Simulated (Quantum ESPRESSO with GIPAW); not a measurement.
# Parts of the ³⁹K shielding in K₃NaSe₂O₈

K₃NaSe₂O₈ (space group P3̄m1, No. 164). Shieldings were computed by the GIPAW method with PBEsol in Quantum ESPRESSO, after the atoms had been relaxed in the given cell. The method adds up four parts: the currents of the core electrons, of the valence electrons as smooth waves, and two corrections for what these waves miss close to the nucleus, one diamagnetic and one paramagnetic.

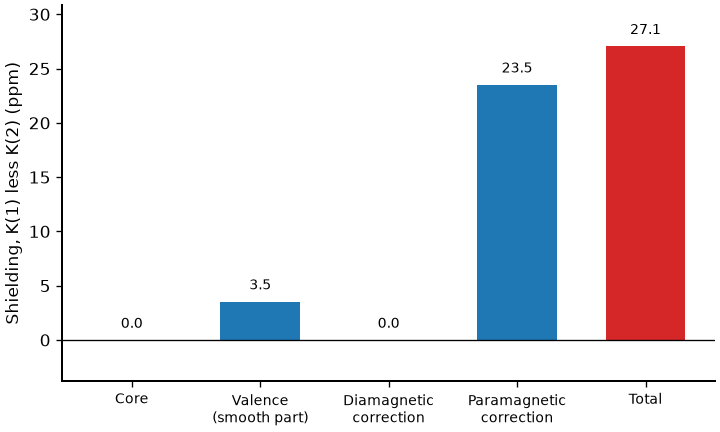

| site | neighbours | core | valence | diamagnetic corr. | paramagnetic corr. | shielding (ppm) |
| --- | --- | --- | --- | --- | --- | --- |
| K(2) | ten O at 2.55 to 3.17 Å | 1192.4 | 119.5 | −3.5 | −125.3 | 1183.1 |
| K(1) | 12 O at 2.94 to 3.41 Å | 1192.4 | 123.1 | −3.5 | −101.8 | 1210.1 |

K(1) is shielded by 27.1 ppm more than K(2). Most of this, 23.5 ppm, comes from the paramagnetic correction. The core part is that of the free atom and so the same on both. Paramagnetic currents need empty states that the field can mix in, so they answer to bonding far more than diamagnetic ones do.

Wall times in the study that this comes from, which may hold more runs than are used here (PBEsol, K3NaSe2O8, 14 atoms, k-mesh 4×4×3, cutoff 75 Ry), all on 4 MPI ranks of Arm Neoverse V1, shared host:

| program | run | wall time |
| --- | --- | --- |
| Quantum ESPRESSO's pw.x | SCF | 7.9 min |
| Quantum ESPRESSO's gipaw.x | NMR shieldings | 39 min |

Each time is that of one step. Some steps read the files of earlier runs, which need not all be listed here.

[This study's Quantum ESPRESSO runs used a patched development version (8.0dev).]
